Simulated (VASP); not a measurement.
# Lattice of Ba2BeN2 across functionals and dispersion corrections, part 3 of 5

Aim: relax Ba2BeN2 with several functionals and dispersion schemes, and compare the cells. The cell is invented: it takes the structure of a Materials Project entry for Ba2CaN2 (space group 164 there), with some of its atoms replaced by other elements, volume scaled by an estimate. It may not be a known or stable phase. LASPH is on for some levels and off for others; the table marks which.

VASP 6.6.1, plane waves and PAW; the level of theory is named at each step.

Still holding for the runs below: The k-mesh is coarse for a metal.

So far. Step 3 (Second relaxation): It ends with a largest force of 0.029 eV/Å and a pressure of -0.05 GPa. The volume moved by under 0.01 %: the run met its threshold at the first step. Step 4 (Relaxation with PBE): It ends with a largest force of 0.009 eV/Å and a pressure of 0.02 GPa. The conventional cell has a = 3.664 and c = 9.784 Å.

## Step 5: Relaxation with LDA

This step: LDA; plane waves and PAW (Ba_sv, N, Be); invented cell (VASP 6.6.1).

LDA, the lowest rung, knows the local density alone.

Contents of INCAR:

```
SYSTEM = Ba2BeN2
PREC = Accurate
ENCUT = 560
EDIFF = 1E-06
NELM = 100
ISMEAR = -1
SIGMA = 0.05
LREAL = .FALSE.
ALGO = Normal
GGA = CA
NBANDS = 22
LORBIT = 11
LWAVE = .FALSE.
LCHARG = .FALSE.
KPAR = 2
IBRION = 2
NSW = 60
ISIF = 3
EDIFFG = -0.01
```

Contents of POSCAR:

```
Ba2BeN2
1.0
    3.7047480489     -0.0000000085      0.0000000000
   -1.8523745435      3.2084063078      0.0000000000
    0.0000000000      0.0000000000      9.6556954976
Ba N Be
2 2 1
Direct
    0.6666666700      0.3333333300      0.2597388675
    0.3333333300      0.6666666700      0.7402611325
    0.6666666700      0.3333333300      0.6010582653
    0.3333333300      0.6666666700      0.3989417347
    0.0000000000      0.0000000000      0.5000000000
```

Contents of KPOINTS:

```
Automatic mesh
0
Gamma
6 6 2
0 0 0
```

PAW data sets: Ba_sv, N and Be (PBE family, release 64).

Launch:

```sh
$ mpirun -np 2 vasp_std
```

Numbers of over 12 decimals in the logs are rounded to 6 here.

What it wrote:

```text
[banner, memory and clock lines left out]
running    2 mpi-ranks, on    1 nodes
 distrk:  each k-point on    1 cores,    2 groups
 distr:  one band on    1 cores,    1 groups

 POSCAR found type information on POSCAR BaN Be
 POSCAR found :  3 types and       5 ions
|                                                                             |
|               ----> ADVICE to this user running VASP <----                  |
|                                                                             |
|     You enforced a specific xc type in the INCAR file but a different       |
|     [... a line on the potential file left out ...]
|     I HOPE YOU KNOW WHAT YOU ARE DOING!                                     |
|                                                                             |

 LDA part: xc-table for (Slater(with rela. corr.)+CA(PZ))
 , standard interpolation
 POSCAR, INCAR and KPOINTS ok, starting setup
 FFT: planning ... GRIDC
 FFT: planning ... GRID_SOFT
 FFT: planning ... GRID
 WAVECAR not read
 entering main loop
       N       E                     dE             d eps       ncg     rms          rms(c)
DAV:   1     0.217970102903E+03    0.21797E+03   -0.15051E+04   616   0.135E+03
DAV:   2    -0.153376357498E+02   -0.23331E+03   -0.21950E+03   856   0.266E+02
DAV:   3    -0.338013884891E+02   -0.18464E+02   -0.18153E+02   884   0.813E+01
DAV:   4    -0.344493203330E+02   -0.64793E+00   -0.64675E+00   942   0.135E+01
DAV:   5    -0.344600129616E+02   -0.10693E-01   -0.10690E-01   802   0.178E+00    0.157E+01
DAV:   6    -0.275234752675E+02    0.69365E+01   -0.39425E+01   768   0.341E+01    0.121E+01
DAV:   7    -0.267032185824E+02    0.82026E+00   -0.60747E+00   760   0.141E+01    0.467E+00
DAV:   8    -0.262118988817E+02    0.49132E+00   -0.10634E+00   724   0.627E+00    0.246E+00
DAV:   9    -0.261752056877E+02    0.36693E-01   -0.22735E-01   854   0.260E+00    0.780E-01
DAV:  10    -0.261753212924E+02   -0.11560E-03   -0.62971E-02   780   0.134E+00    0.555E-01
DAV:  11    -0.261678790677E+02    0.74422E-02   -0.19992E-02   818   0.809E-01    0.270E-01
DAV:  12    -0.261678666769E+02    0.12391E-04   -0.21654E-03   776   0.304E-01    0.153E-01
DAV:  13    -0.261676096430E+02    0.25703E-03   -0.18519E-03   782   0.206E-01    0.156E-02
DAV:  14    -0.261676076912E+02    0.19518E-05   -0.69737E-05   804   0.518E-02    0.849E-03
DAV:  15    -0.261676040235E+02    0.36676E-05   -0.49325E-06   788   0.117E-02    0.483E-03
DAV:  16    -0.261676027269E+02    0.12966E-05   -0.16260E-06   558   0.741E-03    0.309E-03
DAV:  17    -0.261676024129E+02    0.31399E-06   -0.84887E-07   564   0.563E-03
   1 F= -.26167602E+02 E0= -.26152547E+02  d E =-.261676E+02
 curvature:   0.00 expect dE= 0.000E+00 dE for cont linesearch  0.000E+00
 trial: gam= 0.00000 g(F)=  0.179E-01 g(S)=  0.265E+00 ort = 0.000E+00 (trialstep = 0.100E+01)
 search vector abs. value=  0.282E+00
 bond charge predicted
       N       E                     dE             d eps       ncg     rms          rms(c)
DAV:   1    -0.276270173382E+02   -0.14594E+01   -0.33683E+01   640   0.402E+01    0.975E+00
DAV:   2    -0.271753222234E+02    0.45170E+00   -0.65865E+00   760   0.151E+01    0.473E+00
DAV:   3    -0.263294413165E+02    0.84588E+00   -0.21216E+00   898   0.962E+00    0.197E+00
DAV:   4    -0.262477298906E+02    0.81711E-01   -0.58751E-01   890   0.460E+00    0.756E-01
DAV:   5    -0.262497823985E+02   -0.20525E-02   -0.48131E-02   818   0.134E+00    0.252E-01
DAV:   6    -0.262517459597E+02   -0.19636E-02   -0.63732E-03  1070   0.516E-01    0.166E-01
DAV:   7    -0.262526441486E+02   -0.89819E-03   -0.11537E-03   832   0.189E-01    0.386E-02
DAV:   8    -0.262526583849E+02   -0.14236E-04   -0.14077E-04   988   0.699E-02    0.242E-02
DAV:   9    -0.262526563934E+02    0.19915E-05   -0.10528E-05   788   0.222E-02    0.775E-03
DAV:  10    -0.262526563879E+02    0.55345E-08   -0.11912E-06   542   0.835E-03
   2 F= -.26252656E+02 E0= -.26239260E+02  d E =-.850540E-01
[... from here on, the cycles between the ionic steps are left out ...]
   3 F= -.26272122E+02 E0= -.26258422E+02  d E =-.104520E+00
   4 F= -.26298011E+02 E0= -.26285455E+02  d E =-.258888E-01
   5 F= -.26309673E+02 E0= -.26297840E+02  d E =-.375507E-01
   6 F= -.26309700E+02 E0= -.26297892E+02  d E =-.375774E-01
   7 F= -.26310149E+02 E0= -.26298319E+02  d E =-.449095E-03
   8 F= -.26310230E+02 E0= -.26298384E+02  d E =-.530443E-03
   9 F= -.26310462E+02 E0= -.26298610E+02  d E =-.231890E-03
  10 F= -.26311070E+02 E0= -.26299197E+02  d E =-.839646E-03
  11 F= -.26311895E+02 E0= -.26299972E+02  d E =-.166472E-02
  12 F= -.26311964E+02 E0= -.26299926E+02  d E =-.173417E-02
  13 F= -.26312198E+02 E0= -.26300219E+02  d E =-.196794E-02
  14 F= -.26312903E+02 E0= -.26300941E+02  d E =-.705047E-03
  15 F= -.26314262E+02 E0= -.26302355E+02  d E =-.206414E-02
  16 F= -.26313289E+02 E0= -.26301549E+02  d E =-.109116E-02
  17 F= -.26314492E+02 E0= -.26302624E+02  d E =-.229357E-02
  18 F= -.26314178E+02 E0= -.26302314E+02  d E =0.313976E-03
  19 F= -.26314723E+02 E0= -.26302857E+02  d E =-.231852E-03
 curvature:  -1.01 expect dE=-0.832E-04 dE for cont linesearch -0.441E-08
 trial: gam= 0.12207 g(F)=  0.301E-04 g(S)=  0.522E-04 ort = 0.286E-05 (trialstep = 0.157E+01)
 search vector abs. value=  0.111E-03
 bond charge predicted
       N       E                     dE             d eps       ncg     rms          rms(c)
DAV:   1    -0.263151151894E+02   -0.39160E-03   -0.26363E-02   616   0.106E+00    0.828E-02
DAV:   2    -0.263148870713E+02    0.22812E-03   -0.47007E-04   844   0.129E-01    0.457E-02
DAV:   3    -0.263148078171E+02    0.79254E-04   -0.20176E-04   824   0.835E-02    0.197E-02
DAV:   4    -0.263148012484E+02    0.65687E-05   -0.26366E-05   874   0.340E-02    0.607E-03
DAV:   5    -0.263148006346E+02    0.61375E-06   -0.23094E-06   642   0.988E-03
  20 F= -.26314801E+02 E0= -.26302911E+02  d E =-.771596E-04
 trial-energy change:   -0.000077  1 .order   -0.000079   -0.000130   -0.000028
 step:   2.0140(harm=  2.0140)  dis= 0.00112  next Energy=   -26.314807 (dE=-0.832E-04)
 reached required accuracy - stopping structural energy minimisation
```

The job ended after 3.9 min (2 MPI ranks of Intel Xeon Platinum 8259CL at 2.50GHz (Skylake/Cascade Lake), shared host; peak memory 0.46 GiB; 7.7 min of CPU time).

OUTCAR, selected parts (step 5):

```text
   NELECT =      32.0000    total number of electrons

 E-fermi :   3.0364

 k-point     1 :       0.0000    0.0000    0.0000
  band No.  band energies     occupation
    ...
     13       1.3582      2.00000
     14       1.5871      2.00000
     15       1.5871      2.00000
     16       2.1703      2.00000
     17       2.2241      2.00000
     18       5.1619      0.00000
     19       5.5553      0.00000
     20       6.4986      0.00000
     21       7.3514      0.00000
     22       7.3514      0.00000

  Total        0.0050014      0.0050014     -0.0138938     -0.0000000      0.0000000      0.0000000
  in kB        0.0780827      0.0780827     -0.2169114     -0.0000000      0.0000000      0.0000000
  external PRESSURE =      -0.0202487 kB  Pullay stress =       0.0000000 kB

 POSITION                                       TOTAL-FORCE (eV/Angst)
 -----------------------------------------------------------------------------------
      1.77433      1.02441      2.36323        -0.000000      0.000000      0.003333
     -0.00000      2.04882      7.04680         0.000000     -0.000000     -0.003333
      1.77433      1.02441      5.65654        -0.000000      0.000000      0.003418
     -0.00000      2.04882      3.75349         0.000000     -0.000000     -0.003418
     -0.00000      0.00000      4.70501        -0.000000      0.000000      0.000000
 -----------------------------------------------------------------------------------
    total drift:                                0.000000      0.000000     -0.000000

  FREE ENERGIE OF THE ION-ELECTRON SYSTEM (eV)
  ---------------------------------------------------
  free  energy   TOTEN  =       -26.3148006346 eV

  energy  without entropy=      -26.2910208134  energy(sigma->0) =      -26.30291072

[... 8 parts as in an earlier step ...]

[... 10 further parts left out ...]
```

The PAW data sets were made with PBE, though LDA sets exist; this is a small mismatch. After so large a change of volume the plane waves of the start cell no longer fit, so the final stress carries a basis-set error.

Step by step:

```
step  energy less that of the first step (eV)  largest force (eV/Å)  pressure (GPa)  volume (Å³)
   1                                   0.0000                0.4114           -4.11       114.77
   2                                  -0.0851                0.7334            1.92       105.27
   3                                  -0.1045                0.3645           -0.12       107.96
   4                                  -0.1304                0.2353           -0.06       106.66
   5                                  -0.1421                0.0724            0.06       105.16
   6                                  -0.1421                0.0631            0.07       105.08
   7                                  -0.1425                0.0447           -0.12       105.24
   8                                  -0.1426                0.0528           -0.25       105.36
   9                                  -0.1429                0.0452           -0.25       105.31
  10                                  -0.1435                0.0237           -0.23       105.16
  11                                  -0.1443                0.0267           -0.17       104.87
  12                                  -0.1444                0.1067           -0.07       104.30
  13                                  -0.1446                0.0652           -0.12       104.57
  14                                  -0.1453                0.0571           -0.07       104.22
  15                                  -0.1467                0.0331            0.08       103.18
  16                                  -0.1457                0.0145            0.43       101.12
  17                                  -0.1469                0.0278            0.20       102.54
  18                                  -0.1466                0.0749           -0.32       102.72
  19                                  -0.1471                0.0126            0.00       102.61
  20                                  -0.1472                0.0034            0.00       102.62
```

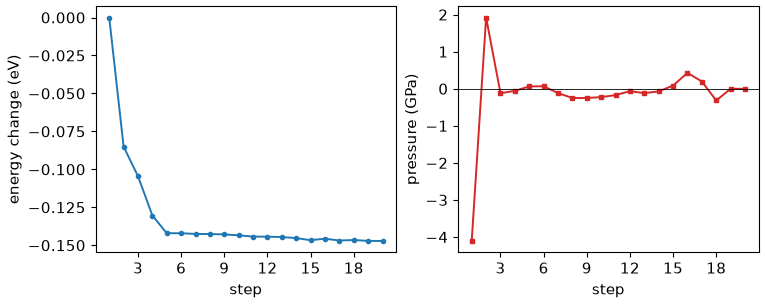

Energy and pressure along the relaxation.

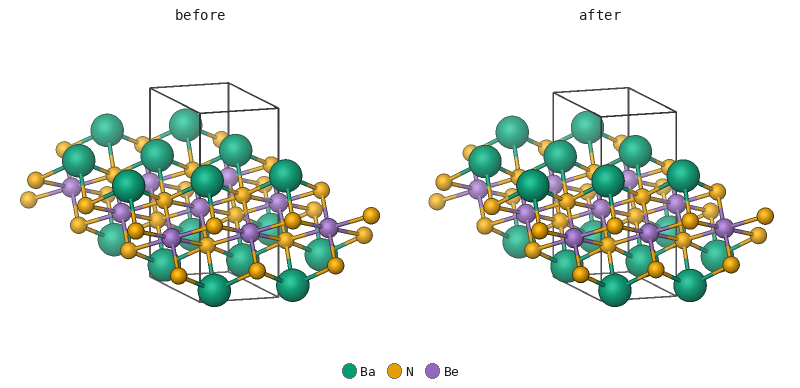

Before and after, at one scale.

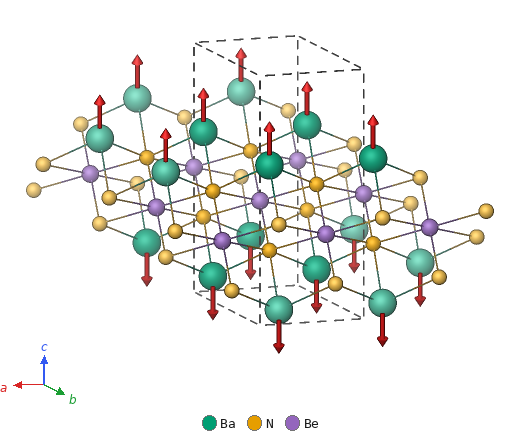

Displacements in the relaxation, exaggerated, measured against the changing cell; the longest in the cell stands for 0.08 Å. 2×2×1 cells are drawn. Some periodic images of atoms are drawn too.

```
conventional cell, symmetrised  before  after   change
                         a (Å)   3.705  3.549   -4.2 %
                         b (Å)   3.705  3.549   -4.2 %
                         c (Å)   9.656  9.410   -2.5 %
              volume (Å³/atom)   22.95  20.52  -10.6 %
```

The atoms that moved most (Å, as changes of fractional coordinates times the final cell):

```
atom     dx     dy      dz  length
 Ba1  0.000  0.000  -0.081   0.081
 Ba2  0.000  0.000   0.081   0.081
```

Final coordinates:

```cif
data_structure
_symmetry_space_group_name_H-M 'P 1'
_symmetry_Int_Tables_number 1
_cell_length_a 3.5487
_cell_length_b 3.5487
_cell_length_c 9.4100
_cell_angle_alpha 90.000
_cell_angle_beta 90.000
_cell_angle_gamma 120.000
_cell_volume 102.62
loop_
_atom_site_label
_atom_site_type_symbol
_atom_site_fract_x
_atom_site_fract_y
_atom_site_fract_z
_atom_site_occupancy
Ba1 Ba 0.66667 0.33333 0.25114 1
Ba2 Ba 0.33333 0.66667 0.74886 1
N3 N 0.66667 0.33333 0.60112 1
N4 N 0.33333 0.66667 0.39888 1
Be5 Be 0.00000 0.00000 0.50000 1
```

This step gave:

```
free energy (TOTEN)             : -26.31 eV
energy at zero smearing         : -26.30 eV
Fermi energy                    : 3.036 eV
pressure                        : -0.002025 GPa
SCF cycles over all ionic steps : 148
```

It ends at 20.52 Å³/atom, -10.6 % from the start, with 0.00 GPa left. The conventional cell has a = 3.549 and c = 9.410 Å.

## Step 6: Relaxation with PBEsol

This step: PBEsol; plane waves and PAW (Ba_sv, N, Be); invented cell (VASP 6.6.1).

PBEsol restores the gradient expansion of exchange and is tuned for the cells of solids.

Changes to INCAR since step 5:

```diff
@@ -9,3 +9,3 @@
 ALGO = Normal
-GGA = CA
+GGA = PS
 NBANDS = 22
```

POSCAR is that of step 5.

KPOINTS is that of step 5.

Launch:

```sh
$ mpirun -np 2 vasp_std
```

What it wrote:

```text
[banner, memory and clock lines left out]
running    2 mpi-ranks, on    1 nodes
[...]
[... a notice as in an earlier step ...]

 LDA part: xc-table for (Slater+PW92), standard interpolation
 POSCAR, INCAR and KPOINTS ok, starting setup
[...]
entering main loop
       N       E                     dE             d eps       ncg     rms          rms(c)
DAV:   1     0.220031604289E+03    0.22003E+03   -0.15048E+04   616   0.135E+03
DAV:   2    -0.134883904388E+02   -0.23352E+03   -0.21973E+03   856   0.266E+02
DAV:   3    -0.319092692031E+02   -0.18421E+02   -0.18106E+02   884   0.814E+01
DAV:   4    -0.325547104284E+02   -0.64544E+00   -0.64428E+00   942   0.136E+01
[...]
DAV:  15    -0.245439123124E+02    0.87595E-05   -0.67294E-06   836   0.140E-02    0.129E-02
DAV:  16    -0.245439052624E+02    0.70500E-05   -0.62113E-06   858   0.137E-02    0.499E-03
DAV:  17    -0.245439043586E+02    0.90372E-06   -0.13769E-06   562   0.703E-03
   1 F= -.24543904E+02 E0= -.24528913E+02  d E =-.245439E+02
[... from here on, the cycles between the ionic steps are left out ...]
   2 F= -.24582642E+02 E0= -.24569226E+02  d E =-.387378E-01
   3 F= -.24587646E+02 E0= -.24573950E+02  d E =-.437420E-01
   4 F= -.24600042E+02 E0= -.24587178E+02  d E =-.123957E-01
   5 F= -.24605892E+02 E0= -.24593702E+02  d E =-.182454E-01
   6 F= -.24605899E+02 E0= -.24593729E+02  d E =-.182524E-01
   7 F= -.24606015E+02 E0= -.24593824E+02  d E =-.115833E-03
   8 F= -.24606017E+02 E0= -.24593822E+02  d E =-.118195E-03
   9 F= -.24606102E+02 E0= -.24593904E+02  d E =-.848666E-04
  10 F= -.24606242E+02 E0= -.24594035E+02  d E =-.225174E-03
  11 F= -.24606251E+02 E0= -.24594040E+02  d E =-.234228E-03
  12 F= -.24606347E+02 E0= -.24594146E+02  d E =-.954139E-04
  13 F= -.24606502E+02 E0= -.24594332E+02  d E =-.251023E-03
  14 F= -.24606571E+02 E0= -.24594399E+02  d E =-.685298E-04
  15 F= -.24606687E+02 E0= -.24594514E+02  d E =-.185322E-03
[...]
reached required accuracy - stopping structural energy minimisation
```

It took 3.1 min on 2 MPI ranks; peak memory 0.56 GiB.

Parts of OUTCAR (step 6):

```text
  Total        0.0140168      0.0140168     -0.0446909     -0.0000000     -0.0000000     -0.0000000
  in kB        0.2083817      0.2083817     -0.6643988     -0.0000000     -0.0000000     -0.0000000
  external PRESSURE =      -0.0825451 kB  Pullay stress =       0.0000000 kB

 POSITION                                       TOTAL-FORCE (eV/Angst)
 -----------------------------------------------------------------------------------
      1.79683      1.03740      2.47271         0.000000     -0.000000     -0.000542
     -0.00000      2.07480      7.16324        -0.000000      0.000000      0.000542
      1.79683      1.03740      5.78158        -0.000000      0.000000      0.009804
     -0.00000      2.07480      3.85437         0.000000     -0.000000     -0.009804
     -0.00000      0.00000      4.81797        -0.000000      0.000000      0.000000
 -----------------------------------------------------------------------------------
    total drift:                                0.000000      0.000000     -0.000000

  FREE ENERGIE OF THE ION-ELECTRON SYSTEM (eV)
  ---------------------------------------------------
  free  energy   TOTEN  =       -24.6066874835 eV

  energy  without entropy=      -24.5823396885  energy(sigma->0) =      -24.59451359

[... 2 parts as in an earlier step ...]

[... 2 further parts left out ...]
[key lines of the parts left out:]
E-fermi :   2.9056
```

The PAW data sets were made with PBE, which is usual practice but a small mismatch for other functionals.

Relaxation path:

```
step  energy less that of the first step (eV)  largest force (eV/Å)  pressure (GPa)  volume (Å³)
   1                                   0.0000                0.2458           -2.56       114.77
   2                                  -0.0387                0.4187            0.96       108.77
   3                                  -0.0437                0.2426            0.00       110.23
   4                                  -0.0561                0.1530            0.01       109.40
   5                                  -0.0620                0.0352            0.05       108.41
   6                                  -0.0620                0.0303            0.05       108.37
   7                                  -0.0621                0.0251           -0.05       108.52
   8                                  -0.0621                0.0265           -0.09       108.56
   9                                  -0.0622                0.0179           -0.09       108.53
  10                                  -0.0623                0.0156           -0.06       108.45
  11                                  -0.0623                0.0189           -0.06       108.43
  12                                  -0.0624                0.0213           -0.02       108.29
  13                                  -0.0626                0.0311            0.10       107.87
  14                                  -0.0627                0.0231            0.07       107.84
  15                                  -0.0628                0.0098           -0.01       107.77
```

```
conventional cell, symmetrised  before  after  change
                         a (Å)   3.705  3.594  -3.0 %
                         b (Å)   3.705  3.594  -3.0 %
                         c (Å)   9.656  9.636  -0.2 %
              volume (Å³/atom)   22.95  21.55  -6.1 %
```

The atoms that moved most (Å, as changes of fractional coordinates times the final cell):

```
atom     dx     dy      dz  length
 Ba1  0.000  0.000  -0.030   0.030
 Ba2  0.000  0.000   0.030   0.030
  N4  0.000  0.000   0.010   0.010
  N3  0.000  0.000  -0.010   0.010
```

Final coordinates:

```
Ba N Be
1.0
     3.59367    0.00000    0.00000
    -1.79683    3.11221    0.00000
     0.00000    0.00000    9.63594
Ba N Be
2 2 1
Cartesian
  1.7968 1.0374 2.4727
  0.0000 2.0748 7.1632
  1.7968 1.0374 5.7816
  0.0000 2.0748 3.8544
  0.0000 0.0000 4.8180
```

It ends at 21.55 Å³/atom, -6.1 % from the start, with -0.01 GPa left. The conventional cell has a = 3.594 and c = 9.636 Å.

(Continued in part 4 of 5.)

[Lines on the potential files, build, host, timing and source positions are cut from VASP's logs without a mark.]

[Logs are printed without paths, hosts, clocks, repeated set-up lines and the standing remarks that a program may print on its own settings, such as how far it seeks lower states.]

[Hosts, paths, dates, database ids (printed as entryN), source tags and the programs' standing remarks are cut or masked in the printed files.]

[A measured line is paired with the nearest computed mode of its activity, which favours agreement.]

[In band tables of VASP the shares of atoms and orbitals are scaled to a sum of 1 inside the atoms' spheres.]
